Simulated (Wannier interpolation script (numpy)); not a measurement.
# Hg: spin Hall effect against filling

Hg (space group I4₁/amd, No. 141), with a = 5.860 Å and c = 3.145 Å. The run is a PBE calculation with spin–orbit coupling in the unnamed code; Wannier functions (5 × 5 × 5 k-points) carry it to the 65 × 65 × 65 points of the sum, with Fermi occupations at 300 K. In σ^z_xy the upper letter is the direction of the spin, the lower ones those of current and field. The unit, (ħ/e) S/cm, gives half the numbers of ħ/2e. Here x lies along a and z along c.

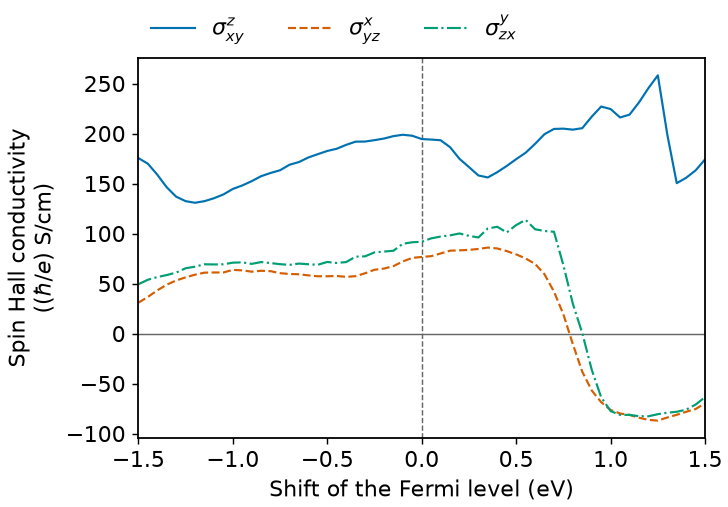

The component σ^z_xy of the neutral crystal, at zero shift, is 195 (ħ/e) S/cm. Moving the Fermi level by 0.1 eV either way leaves it at 194 to 199 (ħ/e) S/cm. σ^z_xy keeps its sign over the range shown. σ^z_xy lies farthest from zero at +1.25 eV, with 258 (ħ/e) S/cm. Other potentials or Wannier functions can move such values by a tenth or more. Small kinks in the curve can come from the finite mesh. The other components shown are σ^x_yz = 77 and σ^y_zx = 92 (ħ/e) S/cm at the Fermi level, so the response depends on how spin and current lie to the crystal axes. The bands are held fixed while the Fermi level moves. Only the intrinsic part is computed, which comes from the bands of the perfect crystal; scattering at impurities adds to it in experiment. The run says nothing on whether this crystal structure is the stable one.

The underlying crystal structure is not the ambient form of Hg, or its cell was measured under non-ambient conditions.

Cost of the run (Wannier interpolation script, sums over meshes up to 65×65×65, PBE, spin-orbit, Hg, 2 atoms, k-mesh 5×5×5, cutoff 420 eV): 44 s of wall time on 4 threads of AMD EPYC 9R45 (Zen 5), shared host. The earlier runs whose files it reads are not counted.
